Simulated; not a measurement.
# Run report: TiNH2ClF2, molecular dynamics (part 1 of 2)

The run: molecular dynamics of TiNH2ClF2, SMILES [NH2][Ti]([F])([F])[Cl]. Method and program: RKS PBE-d3bj/def2-SVP.

The geometry comes from this level: PBE0-D4/def2-TZVP. Figures and captions count atoms from 1; the log counts them from 0 in places.

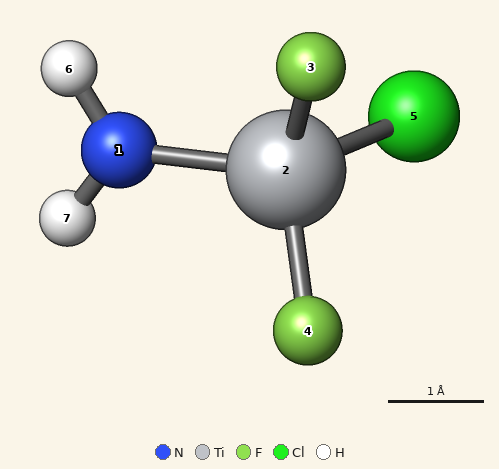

The starting structure (ball-and-stick view, seen at a tilt; atoms are numbered from 1 in the order of the input). Sticks mark near contacts. Bond lengths as drawn: Cl–Ti 2.20 Å, F–Ti 1.75 Å, H–N 1.01 Å and N–Ti 1.85 Å.

Key numbers:

```tsv
quantity	value
outcome	finished
mean temperature over the second half	788 K
trajectory	50 steps, 50 fs
ensemble	nvt_langevin
temperature in the input	1500 K
time step	1 fs
potential energy (last step)	−42570.7089 eV
mean-field energy (last step)	−42570.5653 eV
dispersion energy (last step)	−0.1437 eV
SCF solution under orbital rotations (last step)	stable
largest force (length of the vector) (last step)	4.258 eV/Å
dipole moment (last step)	2.80 D
hardware	4 threads of Arm Neoverse V1, 23 GiB of memory available, shared host
wall time	67 s (CPU time 4.2 min)
peak memory	0.16 GiB
```

Remarks:

So short a trajectory is not equilibrated. The logged temperature at the start can lie below the typed one, since it is counted over all degrees of freedom. The temperature stays far from the 1500 K of the thermostat over the second half: the run isn't equilibrated.

Input:
```yaml
crystal:
  periodic: [false, false, false]
  atoms:
    - {symbol: N, position_ang: [-0.647086, 0.467967, 0.805807]}
    - {symbol: Ti, position_ang: [0.398557, -0.407933, -0.438450]}
    - {symbol: F, position_ang: [1.824471, -0.979495, 0.395336]}
    - {symbol: F, position_ang: [-0.586867, -1.665271, -1.147720]}
    - {symbol: Cl, position_ang: [1.009237, 1.001490, -2.018636]}
    - {symbol: H, position_ang: [-0.285113, 0.952843, 1.616175]}
    - {symbol: H, position_ang: [-1.652000, 0.562298, 0.741888]}
basis:
  gaussian: {orbitals: def2-SVP}
hamiltonian: {xc: {name: PBE}, dispersion: d3bj}
md: {timestep: 1 fs, n_steps: 50, ensemble: nvt_langevin, temperature: 1500, initial_velocities: maxwell_boltzmann, friction: 0.01, seed: 355}
```

Command:
```bash
dft run in.yaml --threads 4 --pin off --events-out ev --progress --plain --max-ram 10444MiB
```

Log:
```
Functional definition: PBE
  name "PBE"
  cite "Perdew, Burke & Ernzerhof, Phys. Rev. Lett. 77, 3865 (1996) doi:10.1103/PhysRevLett.77.3865"
  parent pbe
  parameter kappa = 0.804
  parameter beta = 0.06672455060314922
  exchange = pbe_x(kappa = kappa, mu = beta*pi^2/3)
  correlation = pbe_c(beta = beta)
1159 factors; their error is unknown
mean field evaluation 1: about -42559.1769 eV, gradient 8.0e1 eV
mean field evaluation 2: about -42299.4660 eV, gradient 3.9e2 eV
mean field evaluation 4: about -42565.1467 eV, gradient 5.7e1 eV
mean field evaluation 8: about -42571.2955 eV, gradient 3.6e-1 eV
mean field evaluation 16: about -42571.2489 eV, gradient 6.2e-4 eV
mean field -42571.24894566 eV, -1564.4645429240 hartree, gradient 6.1e-5 eV, S^2 0.000000; 0 other end points of the search recorded, 0 dependent functions left out
the calculation of the forces begins
reference -42571.24904960 eV, -1564.4645467440 hartree; 33, 33 occupied and 68, 68 virtual orbitals, 1159 factors
md step     0: t =     0.00 fs  T =  1285.7 K  F+E_penalty+E_count = -42571.39668202 eV  E_kin = 1.163340 eV  (29 SCF iters)
these checks for a lower state are left out or cut short: starts, cluster_reference, orbital_swaps, neighbouring_geometries, increment
1159 factors; their error is unknown
mean field -42571.21039996 eV, -1564.4631263958 hartree, gradient 1.6e-5 eV, S^2 0.000000; 0 other end points of the search recorded, 0 dependent functions left out
the calculation of the forces begins
reference -42571.21050400 eV, -1564.4631302191 hartree; 33, 33 occupied and 68, 68 virtual orbitals, 1159 factors
md step     1: t =     1.00 fs  T =  1315.4 K  F+E_penalty+E_count = -42571.35869056 eV  E_kin = 1.190158 eV  (30 SCF iters, 3 dispersion substeps)
[... from here on the SCF iterations and repeated set-up lines of each step are left out, up to the last step ...]
md step     2: t =     2.00 fs  T =  1167.8 K  F+E_penalty+E_count = -42571.22438546 eV  E_kin = 1.056669 eV  (32 SCF iters, 3 dispersion substeps)
md step     3: t =     3.00 fs  T =  1047.4 K  F+E_penalty+E_count = -42571.06741572 eV  E_kin = 0.947701 eV  (32 SCF iters, 3 dispersion substeps)
md step     4: t =     4.00 fs  T =   885.8 K  F+E_penalty+E_count = -42570.94177650 eV  E_kin = 0.801522 eV  (32 SCF iters, 3 dispersion substeps)
md step     5: t =     5.00 fs  T =   773.5 K  F+E_penalty+E_count = -42570.84398464 eV  E_kin = 0.699912 eV  (33 SCF iters, 3 dispersion substeps)
md step     6: t =     6.00 fs  T =   672.9 K  F+E_penalty+E_count = -42570.76277358 eV  E_kin = 0.608851 eV  (32 SCF iters, 3 dispersion substeps)
md step     7: t =     7.00 fs  T =   654.5 K  F+E_penalty+E_count = -42570.70608957 eV  E_kin = 0.592222 eV  (32 SCF iters, 3 dispersion substeps)
md step     8: t =     8.00 fs  T =   655.6 K  F+E_penalty+E_count = -42570.68212228 eV  E_kin = 0.593199 eV  (32 SCF iters, 3 dispersion substeps)
md step     9: t =     9.00 fs  T =   616.1 K  F+E_penalty+E_count = -42570.69387702 eV  E_kin = 0.557499 eV  (31 SCF iters, 3 dispersion substeps)
md step    10: t =    10.00 fs  T =   654.8 K  F+E_penalty+E_count = -42570.72901294 eV  E_kin = 0.592497 eV  (31 SCF iters, 3 dispersion substeps)
md step    11: t =    11.00 fs  T =   641.8 K  F+E_penalty+E_count = -42570.76641223 eV  E_kin = 0.580749 eV  (32 SCF iters, 3 dispersion substeps)
md step    12: t =    12.00 fs  T =   715.3 K  F+E_penalty+E_count = -42570.79833353 eV  E_kin = 0.647234 eV  (32 SCF iters, 3 dispersion substeps)
md step    13: t =    13.00 fs  T =   809.7 K  F+E_penalty+E_count = -42570.82179430 eV  E_kin = 0.732607 eV  (32 SCF iters, 3 dispersion substeps)
md step    14: t =    14.00 fs  T =   842.7 K  F+E_penalty+E_count = -42570.80735783 eV  E_kin = 0.762483 eV  (32 SCF iters, 3 dispersion substeps)
md step    15: t =    15.00 fs  T =   695.3 K  F+E_penalty+E_count = -42570.74084006 eV  E_kin = 0.629160 eV  (32 SCF iters, 3 dispersion substeps)
md step    16: t =    16.00 fs  T =   589.0 K  F+E_penalty+E_count = -42570.65661610 eV  E_kin = 0.532937 eV  (32 SCF iters, 3 dispersion substeps)
md step    17: t =    17.00 fs  T =   515.9 K  F+E_penalty+E_count = -42570.59475312 eV  E_kin = 0.466792 eV  (33 SCF iters, 3 dispersion substeps)
md step    18: t =    18.00 fs  T =   463.4 K  F+E_penalty+E_count = -42570.59141382 eV  E_kin = 0.419253 eV  (32 SCF iters, 3 dispersion substeps)
md step    19: t =    19.00 fs  T =   599.9 K  F+E_penalty+E_count = -42570.64860657 eV  E_kin = 0.542844 eV  (33 SCF iters, 3 dispersion substeps)
md step    20: t =    20.00 fs  T =   681.6 K  F+E_penalty+E_count = -42570.74425176 eV  E_kin = 0.616760 eV  (33 SCF iters, 3 dispersion substeps)
md step    21: t =    21.00 fs  T =   717.3 K  F+E_penalty+E_count = -42570.84441142 eV  E_kin = 0.649061 eV  (33 SCF iters, 3 dispersion substeps)
md step    22: t =    22.00 fs  T =   765.9 K  F+E_penalty+E_count = -42570.91962547 eV  E_kin = 0.692996 eV  (33 SCF iters, 3 dispersion substeps)
md step    23: t =    23.00 fs  T =   772.4 K  F+E_penalty+E_count = -42570.96065657 eV  E_kin = 0.698873 eV  (33 SCF iters, 3 dispersion substeps)
md step    24: t =    24.00 fs  T =   872.0 K  F+E_penalty+E_count = -42570.97247826 eV  E_kin = 0.788978 eV  (33 SCF iters, 3 dispersion substeps)
md step    25: t =    25.00 fs  T =   948.7 K  F+E_penalty+E_count = -42570.96419877 eV  E_kin = 0.858435 eV  (32 SCF iters, 3 dispersion substeps)
md step    26: t =    26.00 fs  T =   992.9 K  F+E_penalty+E_count = -42570.92894501 eV  E_kin = 0.898407 eV  (32 SCF iters, 3 dispersion substeps)
md step    27: t =    27.00 fs  T =  1048.1 K  F+E_penalty+E_count = -42570.85500537 eV  E_kin = 0.948358 eV  (32 SCF iters, 3 dispersion substeps)
md step    28: t =    28.00 fs  T =   872.1 K  F+E_penalty+E_count = -42570.76734360 eV  E_kin = 0.789063 eV  (32 SCF iters, 3 dispersion substeps)
md step    29: t =    29.00 fs  T =   923.9 K  F+E_penalty+E_count = -42570.71847825 eV  E_kin = 0.835926 eV  (32 SCF iters, 3 dispersion substeps)
md step    30: t =    30.00 fs  T =   874.2 K  F+E_penalty+E_count = -42570.70750815 eV  E_kin = 0.791035 eV  (32 SCF iters, 3 dispersion substeps)
md step    31: t =    31.00 fs  T =  1076.8 K  F+E_penalty+E_count = -42570.69682660 eV  E_kin = 0.974267 eV  (32 SCF iters, 3 dispersion substeps)
md step    32: t =    32.00 fs  T =  1039.5 K  F+E_penalty+E_count = -42570.68593366 eV  E_kin = 0.940583 eV  (32 SCF iters, 3 dispersion substeps)
md step    33: t =    33.00 fs  T =   974.7 K  F+E_penalty+E_count = -42570.68085594 eV  E_kin = 0.881885 eV  (32 SCF iters, 3 dispersion substeps)
md step    34: t =    34.00 fs  T =   940.3 K  F+E_penalty+E_count = -42570.68081883 eV  E_kin = 0.850799 eV  (32 SCF iters, 3 dispersion substeps)
md step    35: t =    35.00 fs  T =   863.2 K  F+E_penalty+E_count = -42570.66135425 eV  E_kin = 0.781027 eV  (32 SCF iters, 3 dispersion substeps)
md step    36: t =    36.00 fs  T =   780.4 K  F+E_penalty+E_count = -42570.59527328 eV  E_kin = 0.706162 eV  (33 SCF iters, 3 dispersion substeps)
md step    37: t =    37.00 fs  T =   511.4 K  F+E_penalty+E_count = -42570.48056941 eV  E_kin = 0.462766 eV  (33 SCF iters, 3 dispersion substeps)
md step    38: t =    38.00 fs  T =   362.6 K  F+E_penalty+E_count = -42570.37203063 eV  E_kin = 0.328048 eV  (23 SCF iters, 3 dispersion substeps)
md step    39: t =    39.00 fs  T =   362.1 K  F+E_penalty+E_count = -42570.34000802 eV  E_kin = 0.327660 eV  (32 SCF iters, 3 dispersion substeps)
md step    40: t =    40.00 fs  T =   409.7 K  F+E_penalty+E_count = -42570.37961754 eV  E_kin = 0.370718 eV  (33 SCF iters, 3 dispersion substeps)
md step    41: t =    41.00 fs  T =   548.9 K  F+E_penalty+E_count = -42570.45431447 eV  E_kin = 0.496682 eV  (33 SCF iters, 3 dispersion substeps)
md step    42: t =    42.00 fs  T =   604.4 K  F+E_penalty+E_count = -42570.53498013 eV  E_kin = 0.546905 eV  (33 SCF iters, 3 dispersion substeps)
md step    43: t =    43.00 fs  T =   676.0 K  F+E_penalty+E_count = -42570.62656717 eV  E_kin = 0.611645 eV  (33 SCF iters, 3 dispersion substeps)
md step    44: t =    44.00 fs  T =   891.3 K  F+E_penalty+E_count = -42570.72925540 eV  E_kin = 0.806488 eV  (33 SCF iters, 3 dispersion substeps)
md step    45: t =    45.00 fs  T =   906.0 K  F+E_penalty+E_count = -42570.79716108 eV  E_kin = 0.819775 eV  (33 SCF iters, 3 dispersion substeps)
md step    46: t =    46.00 fs  T =   903.8 K  F+E_penalty+E_count = -42570.79639178 eV  E_kin = 0.817773 eV  (33 SCF iters, 3 dispersion substeps)
md step    47: t =    47.00 fs  T =   748.0 K  F+E_penalty+E_count = -42570.74933967 eV  E_kin = 0.676842 eV  (33 SCF iters, 3 dispersion substeps)
md step    48: t =    48.00 fs  T =   667.4 K  F+E_penalty+E_count = -42570.71075696 eV  E_kin = 0.603833 eV  (32 SCF iters, 3 dispersion substeps)
md step    49: t =    49.00 fs  T =   699.9 K  F+E_penalty+E_count = -42570.70646355 eV  E_kin = 0.633270 eV  (33 SCF iters, 3 dispersion substeps)
these checks for a lower state are left out or cut short: starts, cluster_reference, orbital_swaps, neighbouring_geometries, increment
1159 factors; their error is unknown
mean field -42570.56515862 eV, -1564.4394142138 hartree, gradient 1.6e-5 eV, S^2 0.000000; 0 other end points of the search recorded, 0 dependent functions left out
the calculation of the forces begins
reference -42570.56526168 eV, -1564.4394180010 hartree; 33, 33 occupied and 68, 68 virtual orbitals, 1159 factors
1159 factors; their error is unknown
mean field evaluation 416: about -42570.5652 eV, gradient 1.2e-4 eV
mean field -42570.56515862 eV, -1564.4394142138 hartree, gradient 1.6e-5 eV, S^2 0.000000; 1 other end points of the search recorded, 0 dependent functions left out
the calculation of the forces begins
reference -42570.56526168 eV, -1564.4394180010 hartree; 33, 33 occupied and 68, 68 virtual orbitals, 1159 factors
md step    50: t =    50.00 fs  T =   849.2 K  F+E_penalty+E_count = -42570.70883662 eV  E_kin = 0.768359 eV  (32 SCF iters, 3 dispersion substeps)
```

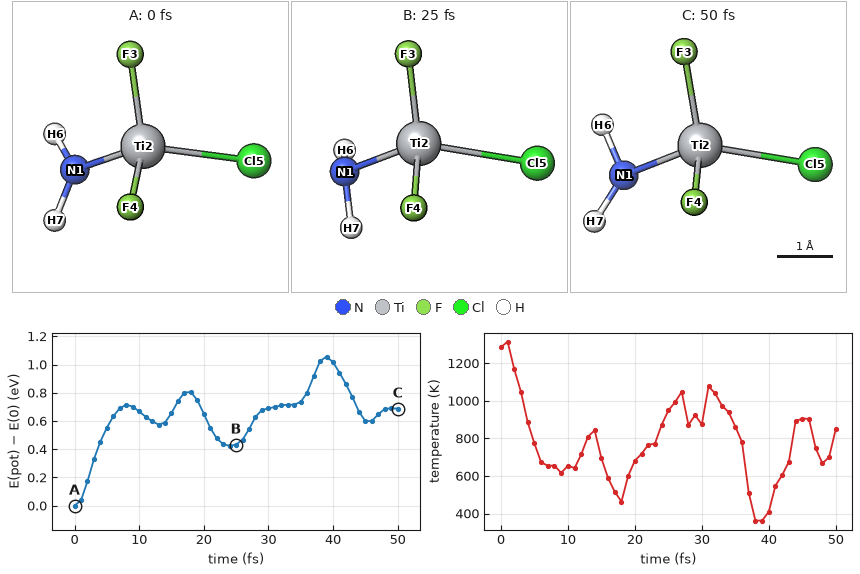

Frames of the molecular dynamics (ball-and-stick, seen at a tilt) above the curves, on which the letters mark them. The trajectory kept here has 51 frames over 50 fs. The temperature starts at 1286 K, ranges from 362 to 1315 K and averages 788 K over the second half. The potential energy ends 0.688 eV above its first value. After an unweighted best fit of the last frame on the first, the root-mean-square displacement is 0.20 Å.

```
Total energy: -42570.70893968 eV, -1564.4446980703 hartree
Atom 0 at    -0.942720     0.459518     0.754690 Å, force     3.232406    -0.919714    -2.615168 eV/Å
Atom 1 at     0.402011    -0.373639    -0.465837 Å, force     1.273692     2.154226     2.438696 eV/Å
Atom 2 at     1.784211    -1.117755     0.489226 Å, force    -1.490898     0.945376    -0.904819 eV/Å
Atom 3 at    -0.377412    -1.573122    -1.312911 Å, force    -1.309865    -1.951245    -1.249163 eV/Å
Atom 4 at     1.090011     1.015073    -2.112922 Å, force    -0.139199    -0.287538     0.625369 eV/Å
Atom 5 at    -0.377045     0.439261     1.598082 Å, force    -0.679467     0.202819     1.098999 eV/Å
Atom 6 at    -1.928707     0.285114     0.725881 Å, force    -0.886670    -0.143923     0.606087 eV/Å
Dipole moment:    -0.404888    -0.052695     0.416722 e Å
```

Trajectory as extended XYZ (Å, eV, eV/Å), 28 of the 51 frames kept, from step=0 to step=50:
```
7
Properties=species:S:1:pos:R:3:forces:R:3 step=0 time_fs=0.0 energy=-42571.39668 temperature=1285.7
N    -0.6471    0.4680    0.8058    0.2968  -0.2876  -0.3359
Ti    0.3986   -0.4079   -0.4385    0.0663  -0.1646  -0.0304
F     1.8245   -0.9795    0.3953    0.0557  -0.0288   0.0345
F    -0.5869   -1.6653   -1.1477   -0.0375  -0.0555  -0.0254
Cl    1.0092    1.0015   -2.0186    0.0530   0.1331  -0.1421
H    -0.2851    0.9528    1.6162    0.2378   0.3315   0.5405
H    -1.6520    0.5623    0.7419   -0.6721   0.0719  -0.0414
7
Properties=species:S:1:pos:R:3:forces:R:3 step=2 time_fs=2.0 energy=-42571.22439 temperature=1167.8
N    -0.6462    0.4651    0.8129    0.1878  -0.0665  -0.1193
Ti    0.3964   -0.4139   -0.4282   -0.0308   0.5895  -0.5047
F     1.8007   -0.9733    0.3974    0.7721  -0.3112   0.4476
F    -0.5662   -1.6571   -1.1535   -0.4074  -0.4845  -0.1999
Cl    1.0121    1.0020   -2.0281    0.0045   0.0176   0.0322
H    -0.1875    1.0262    1.5737   -1.2453  -0.3454  -0.5845
H    -1.6664    0.4479    0.5798    0.7191   0.6005   0.9287
7
Properties=species:S:1:pos:R:3:forces:R:3 step=4 time_fs=4.0 energy=-42570.94178 temperature=885.8
N    -0.6496    0.4584    0.8194    0.0841  -0.7583  -0.9281
Ti    0.3935   -0.4195   -0.4192   -0.0666   1.4796  -0.8790
F     1.7758   -0.9683    0.3995    1.5382  -0.6210   0.8870
F    -0.5441   -1.6451   -1.1585   -0.8644  -1.0513  -0.4761
Cl    1.0161    1.0031   -2.0372   -0.0448  -0.0901   0.1977
H    -0.1626    1.0835    1.4937   -1.4566  -0.0571  -0.2246
H    -1.6377    0.3546    0.4561    0.8100   1.0982   1.4232
7
Properties=species:S:1:pos:R:3:forces:R:3 step=6 time_fs=6.0 energy=-42570.76277 temperature=672.9
N    -0.6541    0.4498    0.8240    0.7908  -1.4912  -1.0997
Ti    0.3909   -0.4216   -0.4133    0.2851   2.2681  -0.9788
F     1.7575   -0.9659    0.4049    2.0224  -0.8295   1.1573
F    -0.5229   -1.6282   -1.1631   -1.3605  -1.6844  -0.8263
Cl    1.0194    1.0050   -2.0466   -0.0896  -0.1710   0.3325
H    -0.1998    1.1333    1.4177   -1.0016   0.6914   0.3875
H    -1.5634    0.3121    0.3718   -0.6466   1.2167   1.0275
```
